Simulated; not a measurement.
# CH$_{7}$NSi$_{2}$: single-point calculation

System: CH$_{7}$NSi$_{2}$.
Method: RKS B3LYP-D4/def2-TZVPP.

The geometry comes from this level: PBE0-D4/def2-TZVP.

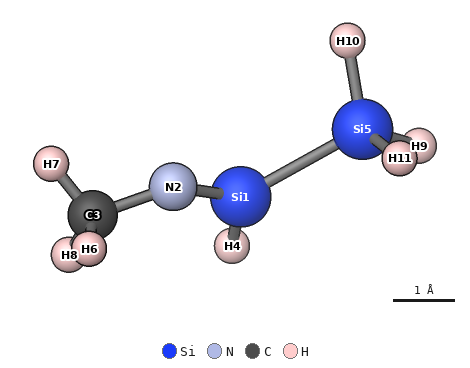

**Figure 1.** The input geometry (ball-and-stick view, seen at a tilt; atoms are numbered from 1 in the order of the input).

### The input
```yaml
crystal:
  periodic: [false, false, false]
  atoms:
    - {symbol: Si, position_ang: [-0.317325, -1.014068, 0.549931]}
    - {symbol: N, position_ang: [-0.045247, 0.533049, 0.795053]}
    - {symbol: C, position_ang: [-0.089725, 1.415586, 1.911550]}
    - {symbol: H, position_ang: [-0.736989, -2.001532, 1.599914]}
    - {symbol: Si, position_ang: [-0.031248, -1.774927, -1.631601]}
    - {symbol: H, position_ang: [0.889017, 1.890597, 2.051034]}
    - {symbol: H, position_ang: [-0.793150, 2.233363, 1.712787]}
    - {symbol: H, position_ang: [-0.376391, 0.951194, 2.865789]}
    - {symbol: H, position_ang: [-0.309120, -3.235427, -1.682479]}
    - {symbol: H, position_ang: [-0.971190, -1.065735, -2.536170]}
    - {symbol: H, position_ang: [1.365587, -1.525540, -2.068693]}
basis:
  gaussian: {orbitals: def2-TZVPP}
hamiltonian: {xc: {name: B3LYP}, dispersion: d4}
```

Hardware: 4 threads of Intel Xeon @ 2.50GHz, 180 GiB of memory available, shared host.

Command:
```bash
dft run in.yaml --threads 4 --pin off --events-out ev --progress --plain --max-ram 9574MiB
```

### What the program printed
```
Functional definition: B3LYP
  name "B3LYP"
  cite "Stephens, Devlin, Chabalowski & Frisch, J. Phys. Chem. 98, 11623 (1994) doi:10.1021/j100096a001"
  cite "Becke, Phys. Rev. A 38, 3098 (1988) doi:10.1103/PhysRevA.38.3098"
  cite "Lee, Yang & Parr, Phys. Rev. B 37, 785 (1988) doi:10.1103/PhysRevB.37.785"
  cite "Vosko, Wilk & Nusair, Can. J. Phys. 58, 1200 (1980) doi:10.1139/p80-159"
  parameter a0 = 0.2
  parameter ax = 0.72
  parameter ac = 0.81
  exchange = (1 - a0 - ax)*slater_x + ax*b88_x + a0*exact_x
  correlation = (1 - ac)*vwn_rpa_c + ac*lyp_c
1330 factors; their error is unknown
mean field evaluation 1: about -18384.4969 eV, gradient 7.7e1 eV
mean field evaluation 2: about -18274.0472 eV, gradient 1.8e2 eV
mean field evaluation 4: about -18397.3913 eV, gradient 1.6e1 eV
mean field evaluation 8: about -18397.9036 eV, gradient 1.0e-1 eV
mean field evaluation 16: about -18397.9155 eV, gradient 9.3e-5 eV
mean field -18397.91550172 eV, -676.1109241333 hartree, gradient 1.8e-5 eV, S^2 0.000000; 0 other end points of the search recorded, 0 dependent functions left out
reference -18397.91581817 eV, -676.1109357626 hartree; 24, 24 occupied and 220, 220 virtual orbitals, 1330 factors
Total energy: -18398.29222173 eV, -676.1247683383 hartree
```

### Summary

| quantity | value |
| --- | --- |
| outcome | converged |
| total energy | −18398.2922 eV |
| mean-field energy | −18397.9158 eV |
| dispersion energy | −0.3764 eV |
| SCF solution under orbital rotations | stable |
| wall time | 4.5 s (CPU time 15 s) |
| peak memory | 0.62 GiB |
